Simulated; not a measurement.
# V_O (site 1) in HfO2 (P2_1/c), charge 0, part 2 of 2

Aim: the structure, spin and electronic states of V_O (site 1) in HfO2 (P2_1/c) with charge 0. The model is a cell of 24 host atoms with 1 O taken out.

Plane-wave PAW DFT, r2SCAN; relaxation and single points of a defect supercell.

So far: Starting point; Relaxing the atoms, r2SCAN.

## 3. Single point

Level of this step: plane-wave PAW DFT, r2SCAN; single point of a neutral defect supercell on the structure relaxed with r2SCAN; PAW set soft_1.

Defect states can disperse in a cell of this size, so the energy is taken again at a 2×2×2 shifted mesh, on the relaxed structure. This run also reports how far each state near the gap is spread.

The sampling is now a 2×2×2 shifted mesh.

The input, q0.point/input.yaml:

```yaml
crystal:
  checkpoint: "../q0.relax.run"
  host: checkpoint
basis:
  ecutwfc: 500
  xc_grid: 2
hamiltonian:
  xc: r2scan
  pseudopotentials: { kind: paw, paw: { folder: soft_1 } }
kpoints:
  mp_grid: { grid: [2, 2, 2], shift: [0.5, 0.5, 0.5] }
scf:
  occupations: { method: fermi_dirac, width: 0.01 }
  max_iter: 100
output:
  forces: true
  eigenvalues: true
  charged_corrections:
    epsilon: [[5.04, 0.0, 0.14], [0.0, 5.07, 0.0], [0.14, 0.0, 4.75]]
    static_epsilon: [[20.65, 0.0, 1.35], [0.0, 18.84, 0.0], [1.35, 0.0, 15.26]]
    defect_position: [0.529578, 0.626159, 0.303898]
  eigenstates: { localisation: true }
  populations: true
  band_densities: [{ bands: [v1, v1] }, { bands: [c1, c1] }]
  write_density: true
  write_potential: true
  volumetric_format: npy
  elf: true
checkpoint:
  read: "../q0.relax.run"
  write: "../q0.point.run"
  compress: false
  write_wavefunctions: false
  write_every: 100000
```

On the command line:

```bash
$ dft run input.yaml --threads 4 --pin off --max-ram 7536MiB --backend cpu --events-out ev --progress --plain --runs-dir out
```

Numbers of over 12 decimals in the logs are rounded to 6 here.

Output:

```text
[...]
crystal.checkpoint: the structure is that of <dir>, a `relax` run, at its step 6: its result, under r2scan at a charge of 0 e; 23 atoms read, 0 with a starting moment; crystal.structure_sha256 for this input is
[...]
Crystal: 23 atoms, lattice volume = 276.914 Å³
Basis set: ecut = 500 eV, 7031 PW (Γ), exchange–correlation on 120×100×108 points (8 copies of the dense FFT grid, shifted against one another)
Bands: 179, of which v1, the nominal top of the filled ones, is band 149 counted from 1 (148 counted from 0)
Symmetry: 1 space group operations
[...]
k-points: 4 of 8 (time reversal used)
[...]
Stability of the state it starts from, as read at its close in the unpolarized treatment: not read negative (Ritz values of 1 − χ₀K, real part plus size of imaginary part, from 0.99 to 1.2, by its mixing steps under no symmetry)
[...]
SCF iter   8: F=-134444.328856 eV  HF=-134444.328856 eV  |F-HF|=3.26e-8  |Δ(HF+E_count)|=   4.14e-8  Δρ=4.64e-6  dr2=4.55e-8  dr2_τ=6.58e-9  ethr=3.36e-11  ⟨swp⟩=9.8  Hψ=5722  notcnv=0
SCF 1 converged in 8 iterations: F = -134444.328856 eV  dr2 = 4.55e-8
[...]
SCF converged after 8 iterations
Free energy (F): -134444.328856 eV
[...]
Internal energy: -134444.328856 eV  (E = F + TS)
E sigma→0 (E₀):  -134444.328856 eV
Fermi energy:    16.241677 eV
[...]
--- Forces (eV/Å), atoms counted from 1 ---
  atom   1  Hf    -0.16932041    -0.01412175    -0.00114937
  atom   2  Hf     0.08970867    -0.18319858    -0.08498615
  [... 1 atom left out ...]
  atom   4  Hf     0.20811631    -0.16907832    -0.11591210
  [... 1 atom left out ...]
  atom   6  Hf     0.31040561    -0.07511063    -0.21782869
  atom   7  Hf    -0.15633177    -0.29687398    -0.13935273
  [... 2 atoms left out ...]
  atom  10  O     -0.04680660    -0.09161384     0.02331806
  [... 4 atoms left out ...]
  atom  15  O     -0.01588580     0.07863099     0.13989544
  [... 1 atom left out ...]
  atom  17  O     -0.00579363    -0.02159903     0.12669701
  atom  18  O     -0.06357485     0.05414384     0.25225498
  [... 1 atom left out ...]
  atom  20  O     -0.04395625     0.10898062    -0.09966026
  atom  21  O     -0.01252922     0.04243667    -0.14181953
  atom  22  O      0.17473582     0.14399086     0.13079210
  [... 1 atom left out ...]
  max |Σ_I F_I| component: 1.37e-3 eV/Å
--- Band table (eV) ---
[...]
[... further k-points left out ...]
--- Löwdin populations: 23 sites ---
  site symbol       q [e]
     0     Hf     24.4962
     1     Hf     24.4967
  [... 1 atom left out ...]
     3     Hf     24.7182
  [... 1 atom left out ...]
     5     Hf     24.6977
     6     Hf     24.7077
  [... 2 atoms left out ...]
     9      O      6.7043
  [... 4 atoms left out ...]
    14      O      6.7227
  [... 1 atom left out ...]
    16      O      6.6759
    17      O      6.6796
  [... 1 atom left out ...]
    19      O      6.6793
    20      O      6.6736
    21      O      6.6711
  [... 1 atom left out ...]
  spilling = 0.002938 (of n_electrons = 298.000000)
--- Band densities, each state counted as filled ---
  window                                       electrons  max residual (eV)  cut levels
  bands: [v1, v1]                               2.000000             1.5e-9           0
  bands: [c1, c1]                               2.000000             2.9e-4           0
```

Run time: 20 s. Hardware: 4 threads of Arm Neoverse V2, shared host; peak memory 1.5 GiB; 78 s of CPU time.

Reading the cycles: dr2 is the Hartree energy of the density residual (eV), the measure of convergence; HF is the Harris–Foulkes estimate of the energy, which meets the free energy F at convergence.

Under r2SCAN at a 2×2×2 shifted mesh the largest force component on this structure is 0.33 eV/Å, so it isn't at rest in these settings.

States next to the filling edge at the first k-point, on the run's own zero (eigenstates.tsv). The participation number counts the atoms that a state is spread over, of 23; bands count from 0.

```csv
spin,band,energy (eV),occupation,participation,largest share on,share
both,143,11.397,2.00,11.0,O17,0.18
both,144,11.478,2.00,10.5,O22,0.22
both,145,11.569,2.00,12.5,O20,0.18
both,146,11.654,2.00,9.8,O19,0.20
both,147,11.943,2.00,9.5,O23,0.16
both,148,15.194,2.00,6.9,Hf6,0.23
both,149,17.063,0.00,11.6,Hf6,0.21
both,150,17.380,0.00,14.3,Hf2,0.14
both,151,17.488,0.00,15.2,Hf7,0.12
both,152,17.662,0.00,15.6,Hf1,0.12
both,153,17.884,0.00,13.7,Hf4,0.14
```

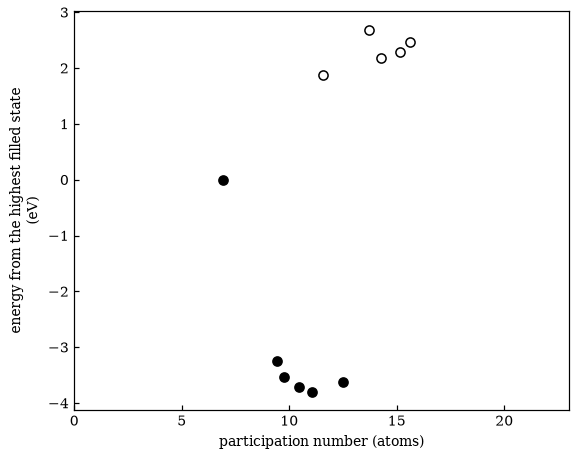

States next to the filling edge at the first k-point: energy against spread. Filled marks are occupied, open marks empty.

Under r2SCAN at the first k-point of a 2×2×2 shifted mesh, the highest filled state is spread over 7 of 23 atoms, and the lowest empty one, 1.87 eV above it, is spread over 12 of 23 atoms.

Valence electrons by atom (Löwdin), nearest atoms first, with the excess over far atoms of the same element, which can also hold differences between inequivalent host sites (the log counts sites from 0):

```
atom  distance from the centre (Å)  electrons  excess
 Hf6                          2.04     24.698   0.197
 Hf7                          2.06     24.708   0.207
 Hf4                          2.13     24.718   0.218
 O10                          2.48      6.704  -0.005
 O22                          2.54      6.671  -0.039
 O17                          2.73      6.676  -0.034
 O20                          2.74      6.679  -0.031
 O18                          2.85      6.680  -0.030
```

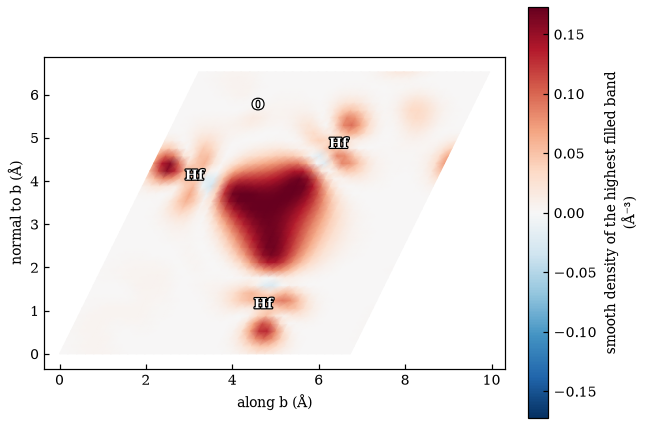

Smooth density of the highest filled band in the bc plane at fractional x = 0.530, through the centre, with atoms of Hf and O within 0.45 Å of it.

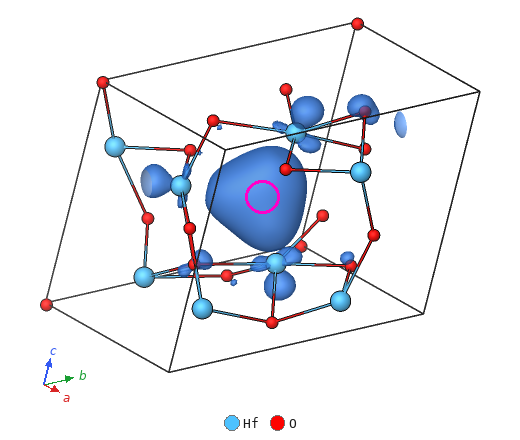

Surface of smooth density of the highest filled band = 0.056 Å⁻³, which holds about 50 % of the integral of its size. A ring marks the centre wherever it is empty. Bonds to atoms that aren't drawn are left out.

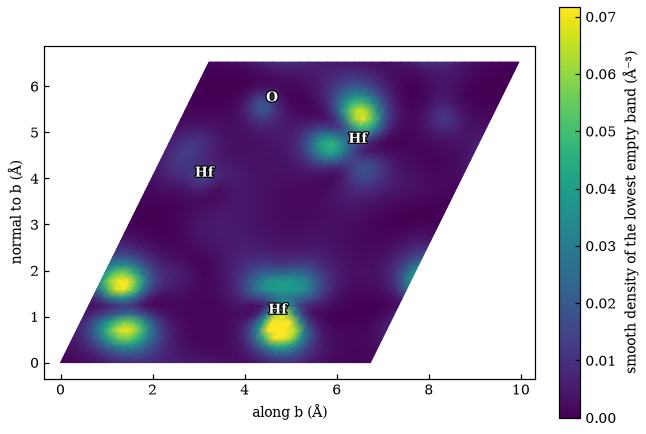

Smooth density of the lowest empty band in the bc plane at fractional x = 0.530, through the centre, with atoms of Hf and O within 0.45 Å of it.

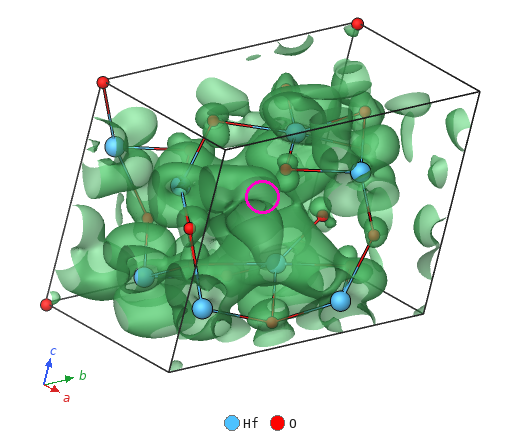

Surface of smooth density of the lowest empty band = 0.0082 Å⁻³, which holds about 70 % of the integral of its size. A ring marks the centre wherever it is empty. Bonds to atoms that aren't drawn are left out.

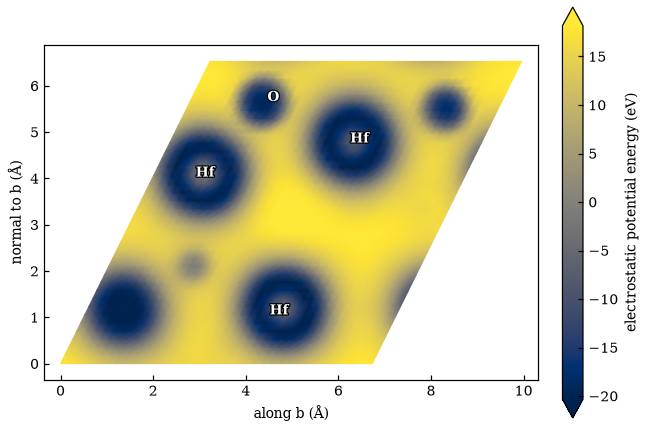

Electrostatic potential energy in the bc plane at fractional x = 0.530, through the centre, with atoms of Hf and O within 0.45 Å of it. With pseudopotentials it is smooth inside the atoms' cores, unlike the true potential.

From the caveats of place-levels on the r2SCAN run of this state at a 2×2×2 shifted mesh, each cut to its opening words:

- charge 0: the far atoms show a dipole or second moment of the defect's charge, for which the correction takes or leaves out 0.111 eV: further moments aren't read, and [...]
- charge 0: its displacements don't fall off away from the defect: farther atoms stand 0.026 Å off the host's places

## 4. Summary of results

| Item | Value |
| --- | --- |
| charge | 0 |
| total moment | none, the run has no spin polarisation |
| energy gained in the first finished relaxation of this state as set up | 0.61 eV, from the randomly displaced start |
| largest displacement from the ideal sites | 0.13 Å |
| atoms nearest to the centre | Hf 2.04, Hf 2.06, Hf 2.13, O 2.48, O 2.54, O 2.73, O 2.74 Å |
| highest filled state at the first k-point | spread over 7 of 23 atoms |
| lowest empty state at the first k-point | 1.87 eV above it, spread over 12 of 23 atoms |

At charge 0 the cell relaxes by 0.61 eV from its start (a figure that depends in part on that start) in its first finished relaxation; after the last one (r2SCAN) atoms stand up to 0.13 Å from the ideal sites; at the first k-point the highest filled state is spread over 7 of 23 atoms and the lowest empty one lies 1.87 eV above it. place-levels (r2SCAN) holds charge 0 at 0 μB, and puts (+1/0) at 3.46 eV and (0/−1) at 4.64 eV above the valence top, with a gap of 4.66 eV. The energy fell by 0.611 eV from the randomly displaced start; against the sites as typed, O23 ends farthest off, by 0.13 Å, once the mean shift is taken out. Keep in mind: the images are only 6.7 Å apart; r2SCAN makes the gap too small and tends to spread out bound carriers; spin–orbit coupling, which can matter with heavy atoms, is left out; force components of up to 0.33 eV/Å remain in a run at the final settings.

[Logs are printed without paths, hosts, clocks, repeated set-up lines and the standing remarks that a program may print on its own settings, such as how far it seeks lower states.]

[Hosts, paths, dates, database ids (printed as entryN), source tags and the programs' standing remarks are cut or masked in the printed files.]

[A defect's name tells the site on which it was built; relaxed atoms can leave that site.]

[For some hosts the program warned that the k-mesh of the response run may be too coarse for force constants and the static dielectric constant; such warnings are not shown here.]
